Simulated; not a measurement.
# Angle-resolved view of the (111) face of CsCl-type YCu (slab Y6Cu5), part 2 of 3

Aim: the bands that angle-resolved photoemission would see on the (111) face of CsCl-type YCu (slab Y6Cu5), and the vacuum level.

DFT, LDA, plane-wave PAW, default files, scalar-relativistic.

So far: The starting structure; Layer-resolved bands, DOS and potential.

## (2) Layer-resolved bands, DOS and potential (continued)

Sums over each group's atoms; left-over states aren't shared out by site. Site centres, by row:

```tsv
group	element	shell	occupied states	centre of occupied part (eV)	centre up to the window's top (eV)
layer 1	Y	5s	0.9545	-2.444	-1.556
layer 1	Y	4p	5.939	-23.47	-23.47
layer 1	Y	4d	1.941	-1.785	-0.1269
layer 2	Cu	4s	1.013	-4.06	-3.698
layer 2	Cu	3d	9.687	-3.218	-3.151
layer 3	Y	5s	0.8745	-3.42	-3.076
layer 3	Y	4p	5.893	-22.52	-22.52
layer 3	Y	4d	2.407	-2.284	-0.7953
middle	Y	5s	1.631	-3.631	-3.353
middle	Y	4p	11.78	-22.56	-22.56
middle	Y	4d	4.73	-2.399	-0.8527
middle	Cu	4s	0.9515	-4.322	-4.08
middle	Cu	3d	9.69	-3.201	-3.141
other layers	Cu	4s	2.909	-4.256	-3.798
other layers	Cu	3d	29.04	-3.229	-3.159
other layers	Y	5s	1.83	-2.909	-2.198
other layers	Y	4p	11.83	-23	-23
other layers	Y	4d	4.347	-2.06	-0.4319
```

Recipe: projected DOS times atomic cross section and asymmetry factor (linear light, 0° from the polarisation), occupied states only, Fermi edge at 300 K, a Lorentzian width of 0.1 eV growing by 0 eV per eV of binding energy, and a resolution of 0.15 eV. Each atom is damped by exp[−depth/(λ cos θ)], θ = 45° from the normal, λ from the universal curve. Curves are cut 10 eV under the photon energy, above any shell that the free atom's threshold puts out of reach, or at the lower edge of the window: 11.2 eV at 21.2 eV, 25.6 eV at 60 eV, 25.6 eV at 150 eV, 25.6 eV at 1486.7 eV and 25.6 eV at 9251.7 eV. A star in tables and legends marks shells that hold the states left over by the projection (1.1 % of the filled ones), a stand-in for orbitals that the files don't project on. Matrix elements of the solid and inelastic losses aren't modelled, nor non-dipole terms, which matter above 3 keV.

How the area divides among the shells (%):

```tsv
shell	21.2 eV	60 eV	150 eV	1486.7 eV	9251.7 eV
Y 5s	0.4	0.6	0.3	1.1	4.7
Y 4p	0.0	16.6	7.4	67.2	87.3
Y 4d	74.5	2.2	1.9	4.0	0.7
Cu 4s	0.3	0.5	0.4	1.4	4.9
Cu 3d	24.5	80.1	90.0	26.2	2.3
```

Regions along c: top from 15.4 to 21.7 Å, middle from 10.7 to 15.3 Å.

States with weight above 0.08 nearest the zero at Γ of the zone, within the window kept, -6.4 to 2.0 eV (levels that the program groups as degenerate share a row):

```tsv
E (eV)	weight, total	weight, top	weight, middle
-2.06	1.00	0.37	0.24
-1.61	2.00	0.44	1.08
-1.56	1.00	0.32	0.35
-0.93	2.00	0.69	0.56
0.07	2.00	0.50	0.98
0.19	1.00	0.45	0.05
0.27	1.00	0.47	0.06
0.40	2.00	0.36	1.23
0.44	2.00	0.83	0.31
0.57	2.00	0.63	0.70
```

The largest force component on a free atom is 0.052 eV/Å, a little over the usual target of 0.03 eV/Å. At the Fermi level the DOS is 8.25 states/eV a cell, and on the broadened curves Y 4d holds 70 % of the total there.

## (3) A slab without images along the normal

Cutting the Coulomb interaction along the normal removes the images by another route.

The input, input.yaml:

```yaml
crystal:
  lattice:
    - [4.8905136848, 0.0, 0.0]
    - [2.4452568424, 4.2353090886, 0.0]
    - [0.0, 0.0, 25.9827192565]
  atoms:
    - { symbol: "Y", position: [1.0, 0.0, 0.6825896944] }
    - { symbol: Cu, position: [0.3333333333, 0.3333333333, 0.6459232454] }
    - { symbol: "Y", position: [0.6666666667, 0.6666666667, 0.609973711] }
    - { symbol: Cu, position: [1.0, 0.0, 0.57684122] }
    - { symbol: "Y", position: [0.3333333333, 0.3333333333, 0.53842061] }
    - { symbol: Cu, position: [0.6666666667, 0.6666666667, 0.5] }
    - { symbol: "Y", position: [1.0, 0.0, 0.46157939] }
    - { symbol: Cu, position: [0.3333333333, 0.3333333333, 0.4228757765] }
    - { symbol: "Y", position: [0.6666666667, 0.6666666667, 0.3899212787] }
    - { symbol: Cu, position: [1.0, 0.0, 0.3540342007] }
    - { symbol: "Y", position: [0.3333333333, 0.3333333333, 0.3171796631] }
  periodic: [true, true, false]
kpoints:
  mp_grid: { grid: [12, 12, 1] }
scf:
  occupations: { method: fermi_dirac, width: 0.05 }
  n_extra_bands: 15
hamiltonian:
  xc: lda
  pseudopotentials: { kind: paw }
output:
  forces: true
  write_potential: true
  volumetric_format: []
  dos:
    projected: true
    de: 0.05
    e_range: [-30, 12]
    method: { smearing: { sigma: 0.15, scheme: gaussian } }
```

The run is started by

```console
$ dft run input.yaml --threads 8 --pin off --max-ram 20480MiB --backend cpu --events-out ev --progress --plain --runs-dir out
```

Numbers of over 12 decimals in the logs are rounded to 6 here.

Output:

```text
Warning: crystal.periodic: the lattice vector that does not repeat stood 0.000° off the slab's normal, 25.983 Å along it as the deck builds it. The run solves the slab on a vector along the normal, 42.789 Å long, with every atom where it was (on the deck's vector they left 16.49 Å outside them, and the widest stretch free of ions among them is 1.01 Å). A fractional position that the run reports is one of the run's ce [...]
crystal.periodic: the lattice vector that does not repeat stood 0.000° off the slab's normal, 25.983 Å along it as the deck builds it. The run solves the slab on a vector along the normal, 42.789 Å long, with every atom where it was (on the deck's vector they left 16.49 Å outside them, and the widest stretch free of ions among them is 1.01 Å). A fractional position that the run reports is one of the run's cell, which [...]
[...]
Crystal: 11 atoms, lattice volume = 886.275 Å³
Basis set: ecut = 420 eV, 17321 PW (Γ)
Bands: 96, of which v1, the nominal top of the filled ones, is band 81 counted from 1 (80 counted from 0)
Symmetry: 6 space group operations
[...]
k-points: 19 of 144 (time reversal used)
[...]
SCF iter   1: F=—  HF=-55251.038215 eV  |F-HF|=—  |Δ(HF+E_count)|=         —  Δρ=5.80e-3  dr2=5.67e-1  ethr=1.77e-3  ⟨swp⟩=11.4  Hψ=9535  notcnv=0  defer=7
[...]
SCF iter  11: F=-55250.991236 eV  HF=-55250.991236 eV  |F-HF|=1.06e-7  |Δ(HF+E_count)|=   3.59e-8  Δρ=2.58e-6  dr2=6.00e-8  ethr=6.21e-11  ⟨swp⟩=23.1  Hψ=15936  notcnv=0
SCF 1 converged in 11 iterations: F = -55250.991236 eV  dr2 = 6.00e-8
[...]
SCF converged after 11 iterations
Free energy (F): -55250.991236 eV
[...]
Internal energy: -55250.926789 eV  (E = F + TS)
E sigma→0 (E₀):  -55250.959013 eV
Entropy (-TS):   -0.064447 eV (-5.859 meV/atom)
Fermi energy:    -2.752277 eV
[...]
--- Forces (eV/Å), atoms counted from 1 ---
  atom   1  Y      0.00000000     0.00000000    -0.00089098
  atom   2  Cu     0.00000000    -0.00000000     0.04869766
  atom   3  Y     -0.00000000     0.00000000    -0.05017915
  atom   4  Cu     0.00000000    -0.00000000    -0.01780929
  atom   5  Y     -0.00000000     0.00000000    -0.18970569
  atom   6  Cu    -0.00000000    -0.00000000    -0.00224403
  atom   7  Y      0.00000000    -0.00000000     0.17684215
  atom   8  Cu     0.00000000     0.00000000     0.02413263
  atom   9  Y      0.00000000    -0.00000000     0.05236125
  atom  10  Cu     0.00000000     0.00000000    -0.04851954
  atom  11  Y     -0.00000000    -0.00000000     0.00744573
  max |Σ_I F_I| component: 1.31e-4 eV/Å
--- Band table (eV; the first three rows and the last of 19) ---
  k-point 0: bands = [... 77 lower, -3.6851, -3.6851, -2.6801, -2.6801, -2.5625, -2.4843, -2.3577, -2.3577, ... 11 higher]
  k-point 1: bands = [... 77 lower, -3.7509, -3.6266, -2.8853, -2.6451, -2.4679, -2.4555, -2.3626, -2.3600, ... 11 higher]
  k-point 2: bands = [... 77 lower, -3.8160, -3.4571, -3.2109, -2.6969, -2.5517, -2.4765, -2.3622, -2.3412, ... 11 higher]
  k-point 18: bands = [... 77 lower, -3.7840, -3.1930, -3.1915, -2.5118, -2.4226, -2.3231, -2.3226, -1.8820, ... 11 higher]
  the weakly bound empty levels are not read free of the cell's end (no_gap_told)
```

Wall time 32 s (8 threads of AMD EPYC 7B13 (Zen 3), shared host); peak memory 3.7 GiB; 4.1 min of CPU time.

Numbers from this step:

```
Fermi energy                                   : -2.752 eV
share of occupied states in no projected shell : 0.0104 of the occupied states in the window
DOS at the Fermi level                         : 8.249 states/eV/cell
work function, upper face                      : 2.753 eV
work function, lower face                      : 2.751 eV
```

Simulated valence spectra by photon energy, shown to 13 eV, since a deeper line would dwarf them at some energies; the 100 % can be that line's tail at the edge; this run's widths, added to any smearing of the DOS itself: Gaussian 0.45 eV, Lorentzian 0.05 eV plus 0.03 an eV of depth. Table of intensity by binding energy, zero at the Fermi level; values in % of the maximum within 13 eV:

```tsv
binding energy (eV)	21.2 eV	100 eV	1253.6 eV	1486.7 eV	5414.7 eV
0	25.1	1.08	3.78	4.11	9.18
2	14.6	3.89	5.46	5.72	11.7
4	31.9	16.2	19.2	19.8	34.5
6	0.644	0.375	0.724	0.838	4.50
8	0.159	0.112	0.200	0.224	0.776
10	0.0778	0.0579	0.163	0.193	0.841
12	-	0.0382	0.181	0.223	1.10
```

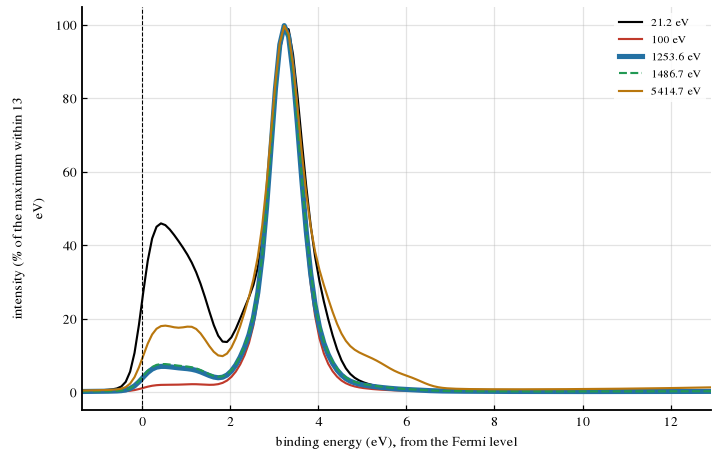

Intensity, plotted against binding energy.

Maxima picked by a test of local sharpness, so broad peaks and shoulders can be missing; peaks within 0.45 eV of a curve's cut are left out. Valence peaks, by row:

```tsv
photon energy (eV)	binding energy (eV)	height (% of the maximum within 13 eV)	main shell	its share (%)
21.2	3.25	100	Cu 3d	76.47
21.2	0.45	45.93	Y 4d	97
100	3.25	100	Cu 3d	99.7
1254	22.55	69.69	Y 4p	99.65
1254	3.25	100	Cu 3d	96.72
1254	0.45	7.023	Y 4d	68.83
1487	22.55	89.21	Y 4p	99.69
1487	3.25	100	Cu 3d	96.27
1487	0.45	7.659	Y 4d	68.45
5415	22.55	499.7	Y 4p	99.79
5415	3.25	100	Cu 3d	87.25
5415	0.5	18.11	Y 4d	43.69
```

The planar mean, electrostatic potential oscillates, so the rows of the table below give means over windows of 5 Å about each position, cut where the curve ends. Its maxima inside the range that stand out by 2 % of the span (Å: eV): 9.2: -7.50, 10.1: -7.22, 12.0: -6.65, 12.9: -6.83, 14.0: -6.67, 15.9: -7.18, 16.8: -7.53. Its minima: 8.8: -8.10, 9.7: -7.88, 10.7: -8.54, 12.6: -7.25, 13.4: -7.26, 15.3: -8.55, 16.3: -7.89, 17.2: -8.13.

From the Fermi level. Planar mean, electrostatic potential against z; means over each step:

```tsv
z (Å)	planar mean, electrostatic potential (eV)
0	2.75
5	2.33
10	-7.10
15	-7.49
20	0.801
25	2.75
30	2.75
35	2.75
40	2.75
```

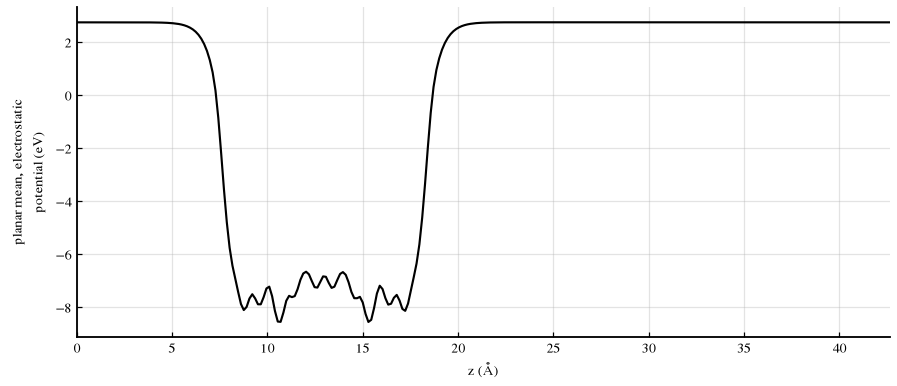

Planar mean, electrostatic potential against z.

Spectra as before, but with a recipe of its own (widths, and in some runs the light), which changes peak heights and what is resolved: Gaussian 0.45 eV, Lorentzian 0.05 eV plus 0.03 times the binding energy, linear light, analyser at 54.7°, emission 0° from the normal, Fermi edge at 77 K; some photon energies differ too.

The two runs compared:

```tsv
quantity	this run	base run	difference
work function, upper face (eV)	2.7533	2.7524	9.0e-4
work function, lower face (eV)	2.7513	2.7524	-0.00110
DOS at the Fermi level (states/eV/cell)	8.2495	8.2496	-1.0e-4
```

The work function move by 0.00 eV at most against the base run, so this change doesn't matter for them.

## (4) Z+1 stand-in on atom 1

System of this step: Y5ZrCu5. The cell holds 11 atoms: 1 Zr, 5 Cu and 5 Y. Its edges and angles: a = 4.891 Å, b = 4.891 Å, c = 25.983 Å, α = 90.0°, β = 90.0°, γ = 60.0°. It derives from YCu. Regions: L1, 1 atom (1 Zr); L2, 1 atom (1 Cu); L3, 1 atom (1 Y); mid, 3 atoms (2 Y and 1 Cu); rest, 5 atoms (3 Cu and 2 Y). Vacuum lies along c.

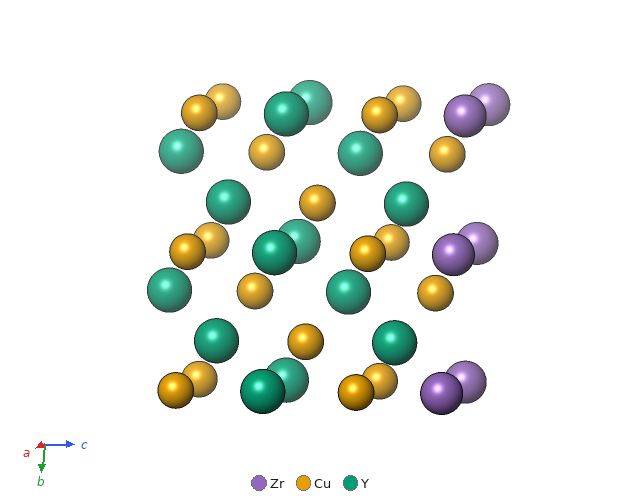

The cell of this step (zirconium purple, copper orange, yttrium teal). 1×2×1 cells are drawn. Some periodic images of atoms are drawn too.

An atom with a screened core hole acts much like the next element, so total energies with that element on different sites give core-level shifts.

Edit input.yaml of step 3 so:

```diff
@@ -6,3 +6,3 @@
   atoms:
-    - { symbol: "Y", position: [1.0, 0.0, 0.6825896944] }
+    - { symbol: Zr, position: [1.0, 0.0, 0.6825896944] }
     - { symbol: Cu, position: [0.3333333333, 0.3333333333, 0.6459232454] }
@@ -17,3 +17,2 @@
     - { symbol: "Y", position: [0.3333333333, 0.3333333333, 0.3171796631] }
-  periodic: [true, true, false]
 kpoints:
@@ -22,3 +21,3 @@
   occupations: { method: fermi_dirac, width: 0.05 }
-  n_extra_bands: 15
+  n_extra_bands: 12
 hamiltonian:
@@ -30,6 +29,4 @@
   volumetric_format: []
-  dos:
-    projected: true
-    de: 0.05
-    e_range: [-30, 12]
-    method: { smearing: { sigma: 0.15, scheme: gaussian } }
+efield:
+  axis: 3
+  dipole_correction: true
```

Output:

```text
[...]
Crystal: 11 atoms, lattice volume = 538.176 Å³
Basis set: ecut = 420 eV, 10545 PW (Γ)
Bands: 93, of which v1, the nominal top of the filled ones, is band 81 counted from 1 (80 counted from 0)
Symmetry: 6 space group operations
[...]
k-points: 19 of 144 (time reversal used)
[...]
SCF iter   1: F=—  HF=-55581.236495 eV  |F-HF|=—  |Δ(HF+E_count)|=         —  Δρ=8.12e-3  dr2=1.57e0  ethr=1.77e-3  p=-0.001 e·Å  D=-3.72e-4 V/Å  ΔV_dip=0.01 eV  dr2_dipole=9.47e-1  V_vac-E_F(+/−)=2.98/2.98 eV  ⟨swp⟩=7.8  Hψ=6904  notcnv=0
efield: sawtooth ramp at fractional position 0.9499 (placed from the atoms, in the widest stretch of the axis that holds none; the zero of the levels goes with the place), width 0.1000; the density the first Hamiltonian is built on has a dipole p = -0.001 e·Å; the dipole correction subtracts the counter field D = -3.72e-4 V/Å, which shifts the + side's vacuum level by +0.01 eV against the − side's; the planar-averaged density in the ramp window peaks in size at 3.2e-5 e/Å³
[...]
SCF iter   2: F=—  HF=-55581.421769 eV  |F-HF|=—  |Δ(HF+E_count)|=   1.85e-1  Δρ=1.90e-2  dr2=1.18e0  ethr=9.71e-4  p=-0.039 e·Å  D=-1.31e-2 V/Å  ΔV_dip=0.34 eV  dr2_dipole=4.15e-4  V_vac-E_F(+/−)=3.11/2.77 eV  ⟨swp⟩=2.0  Hψ=2956  notcnv=0
[...]
SCF iter  14: F=-55581.182587 eV  HF=-55581.182587 eV  |F-HF|=2.39e-8  |Δ(HF+E_count)|=   3.95e-8  Δρ=2.17e-6  dr2=3.41e-8  ethr=6.17e-11  p=-0.047 e·Å  D=-1.59e-2 V/Å  ΔV_dip=0.41 eV  dr2_dipole=7.21e-10  V_vac-E_F(+/−)=3.18/2.76 eV  ⟨swp⟩=10.3  Hψ=11973  notcnv=0
SCF 1 converged in 14 iterations: F = -55581.182587 eV  dr2 = 3.41e-8
[...]
SCF converged after 14 iterations
Free energy (F): -55581.182587 eV
[...]
Internal energy: -55581.077186 eV  (E = F + TS)
E sigma→0 (E₀):  -55581.129886 eV
Entropy (-TS):   -0.105401 eV (-9.582 meV/atom)
Fermi energy:    3.628396 eV
Dipole field:    D = -0.015884 V/Å  (p = -0.047240 e·Å, saw-weighted, corrected)
Work function:   Φ+ = 3.1772 eV   Φ− = 2.7645 eV
Levels:          The Fermi level and band energies are counted from a zero that moves with the ramp; work functions are not
[...]
--- Forces (eV/Å), atoms counted from 1 ---
  atom   1  Zr    -0.00000000    -0.00000000    -1.58527302
  atom   2  Cu    -0.00000000     0.00000000     0.58708357
  atom   3  Y      0.00000000    -0.00000000     0.53587142
  atom   4  Cu     0.00000000    -0.00000000     0.48982988
  atom   5  Y      0.00000000    -0.00000000    -0.27941137
  atom   6  Cu    -0.00000000    -0.00000000     0.00506963
  atom   7  Y      0.00000000     0.00000000     0.22891761
  atom   8  Cu     0.00000000    -0.00000000     0.03699931
  atom   9  Y      0.00000000     0.00000000     0.02915248
  atom  10  Cu     0.00000000    -0.00000000    -0.06149053
  atom  11  Y     -0.00000000     0.00000000     0.01326345
  max |Σ_I F_I| component: 1.24e-5 eV/Å
--- Band table (eV; the first three rows and the last of 19) ---
  k-point 0: bands = [... 77 lower, 2.6665, 2.6665, 3.5953, 3.5953, 3.7265, 3.7751, 3.7751, 3.8777, ... 8 higher]
  k-point 1: bands = [... 77 lower, 2.6036, 2.7230, 3.4249, 3.6303, 3.6484, 3.7797, 3.9206, 3.9329, ... 8 higher]
  k-point 2: bands = [... 77 lower, 2.5428, 2.8860, 3.1235, 3.5194, 3.7202, 3.7935, 3.8021, 4.0146, ... 8 higher]
  k-point 18: bands = [... 77 lower, 2.5900, 3.1376, 3.1909, 3.7155, 3.7265, 3.9311, 4.0677, 4.0974, ... 8 higher]
```

It took 19 s on 8 threads; peak memory 2.5 GiB; 2.4 min of CPU time.

This step gave:

| Quantity | Value |
| --- | --- |
| free energy | -55581.1826 eV |
| energy at zero smearing | -55581.1299 eV |
| smearing term TS | 0.1054 eV |
| Fermi energy | 3.628 eV |

## (5) Z+1 stand-in on atom 2

System of this step: Y6ZnCu4. The cell holds 11 atoms: 6 Y, 1 Zn and 4 Cu. Cell: a = 4.891 Å, b = 4.891 Å, c = 25.983 Å, α = 90.0°, β = 90.0°, γ = 60.0°. It derives from YCu. Regions: L1, 1 atom (1 Y); L2, 1 atom (1 Zn); L3, 1 atom (1 Y); mid, 3 atoms (2 Y and 1 Cu); rest, 5 atoms (3 Cu and 2 Y). Vacuum lies along c.

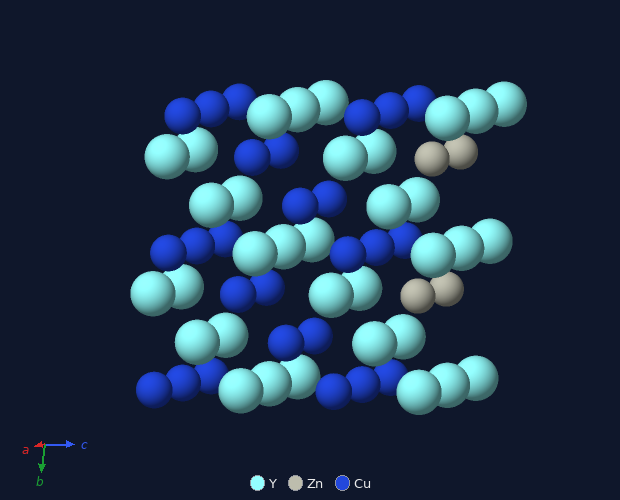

The cell of this step (yttrium light teal, zinc light grey, copper blue). 2×2×1 cells are drawn. Some periodic images of atoms are drawn too.

The same swap on atom 2.

Edit input.yaml of step 4 so:

```diff
@@ -6,4 +6,4 @@
   atoms:
-    - { symbol: Zr, position: [1.0, 0.0, 0.6825896944] }
-    - { symbol: Cu, position: [0.3333333333, 0.3333333333, 0.6459232454] }
+    - { symbol: "Y", position: [1.0, 0.0, 0.6825896944] }
+    - { symbol: Zn, position: [0.3333333333, 0.3333333333, 0.6459232454] }
     - { symbol: "Y", position: [0.6666666667, 0.6666666667, 0.609973711] }
```

Output:

```text
[...]
Crystal: 11 atoms, lattice volume = 538.176 Å³
Basis set: ecut = 420 eV, 10545 PW (Γ)
Bands: 89, of which v1, the nominal top of the filled ones, is band 77 counted from 1 (76 counted from 0)
Symmetry: 6 space group operations
[...]
k-points: 19 of 144 (time reversal used)
[...]
k-point 0: bands = [... 73 lower, 2.6682, 2.6682, 3.7070, 3.7070, 3.8017, 3.9361, 3.9361, 3.9802, ... 8 higher]
  k-point 1: bands = [... 73 lower, 2.6081, 2.7250, 3.5025, 3.7428, 3.8307, 3.9498, 4.0140, 4.0298, ... 8 higher]
  k-point 2: bands = [... 73 lower, 2.5574, 2.8904, 3.1748, 3.6495, 3.8384, 3.8971, 3.9912, 4.0961, ... 8 higher]
  k-point 18: bands = [... 73 lower, 2.5702, 3.1080, 3.2449, 3.8476, 3.9870, 4.0288, 4.1569, 4.5106, ... 8 higher]
[key lines of the parts left out:]
SCF converged after 13 iterations
Free energy (F): -51941.766728 eV
Fermi energy:    3.726705 eV
Dipole field:    D = 0.002086 V/Å  (p = 0.006204 e·Å, saw-weighted, corrected)
Work function:   Φ+ = 2.7116 eV   Φ− = 2.7659 eV
```

It took 18 s on 8 threads; peak memory 2.4 GiB.

This step gave:

```
free energy             : -51941.7667 eV
energy at zero smearing : -51941.7247 eV
smearing term TS        : 0.08400 eV
Fermi energy            : 3.727 eV
```

## (6) Z+1 stand-in on atom 3

System of this step: Y5ZrCu5. The cell holds 11 atoms: 5 Y, 5 Cu and 1 Zr. Its edges and angles: a = 4.891 Å, b = 4.891 Å, c = 25.983 Å, α = 90.0°, β = 90.0°, γ = 60.0°. It derives from YCu. Regions: L1, 1 atom (1 Y); L2, 1 atom (1 Cu); L3, 1 atom (1 Zr); mid, 3 atoms (2 Y and 1 Cu); rest, 5 atoms (3 Cu and 2 Y). Vacuum lies along c.

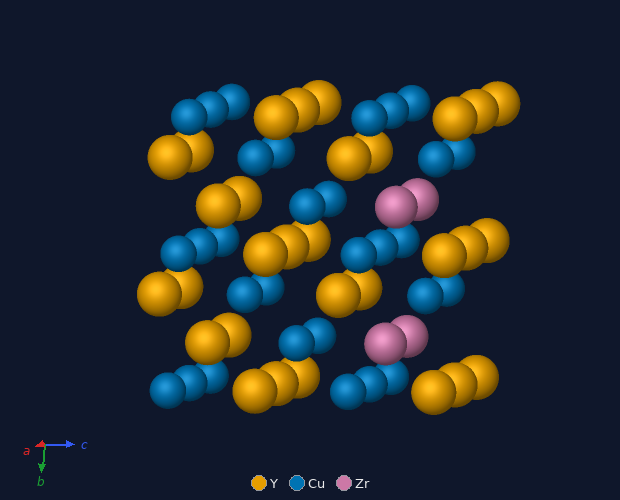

The cell of this step (yttrium orange, copper blue, zirconium pink). 2×2×1 cells are drawn. Some periodic images of atoms are drawn too.

The same swap on atom 3.

Edit input.yaml of step 5 so:

```diff
@@ -7,4 +7,4 @@
     - { symbol: "Y", position: [1.0, 0.0, 0.6825896944] }
-    - { symbol: Zn, position: [0.3333333333, 0.3333333333, 0.6459232454] }
-    - { symbol: "Y", position: [0.6666666667, 0.6666666667, 0.609973711] }
+    - { symbol: Cu, position: [0.3333333333, 0.3333333333, 0.6459232454] }
+    - { symbol: Zr, position: [0.6666666667, 0.6666666667, 0.609973711] }
     - { symbol: Cu, position: [1.0, 0.0, 0.57684122] }
```

Output:

```text
[...]
Crystal: 11 atoms, lattice volume = 538.176 Å³
Basis set: ecut = 420 eV, 10545 PW (Γ)
Bands: 93, of which v1, the nominal top of the filled ones, is band 81 counted from 1 (80 counted from 0)
Symmetry: 6 space group operations
[...]
k-points: 19 of 144 (time reversal used)
[...]
k-point 0: bands = [... 77 lower, 2.7803, 2.7803, 3.7701, 3.7701, 3.9760, 3.9760, 3.9860, 4.0470, ... 8 higher]
  k-point 1: bands = [... 77 lower, 2.7187, 2.8372, 3.6168, 3.7836, 3.9300, 3.9944, 4.0740, 4.0862, ... 8 higher]
  k-point 2: bands = [... 77 lower, 2.6580, 3.0028, 3.3119, 3.8052, 3.8170, 3.9089, 4.0610, 4.1380, ... 8 higher]
  k-point 18: bands = [... 77 lower, 2.7124, 3.2391, 3.2996, 3.9222, 4.1023, 4.1672, 4.2225, 4.5007, ... 8 higher]
[key lines of the parts left out:]
SCF converged after 15 iterations
Free energy (F): -55582.127661 eV
Fermi energy:    3.792964 eV
Dipole field:    D = 0.004933 V/Å  (p = 0.014670 e·Å, saw-weighted, corrected)
Work function:   Φ+ = 2.6295 eV   Φ− = 2.7577 eV
```

Elapsed: 22 s, on 8 threads; peak memory 2.5 GiB; 2.8 min of CPU time.

This step gave:

- free energy: -55582.1277 eV
- energy at zero smearing: -55582.0670 eV
- smearing term TS: 0.1214 eV
- Fermi energy: 3.793 eV

(Part 2 of 3 ends here.)

[Logs are printed without paths, hosts, clocks, repeated set-up lines and the standing remarks that a program may print on its own settings, such as how far it seeks lower states.]

[Hosts, paths, dates, database ids (printed as entryN), source tags and the programs' standing remarks are cut or masked in the printed files.]

[Maps of the electrostatic potential energy from the program leave out the sawtooth potential of an applied field or a dipole correction, so their vacuum need not be flat; work functions include it.]
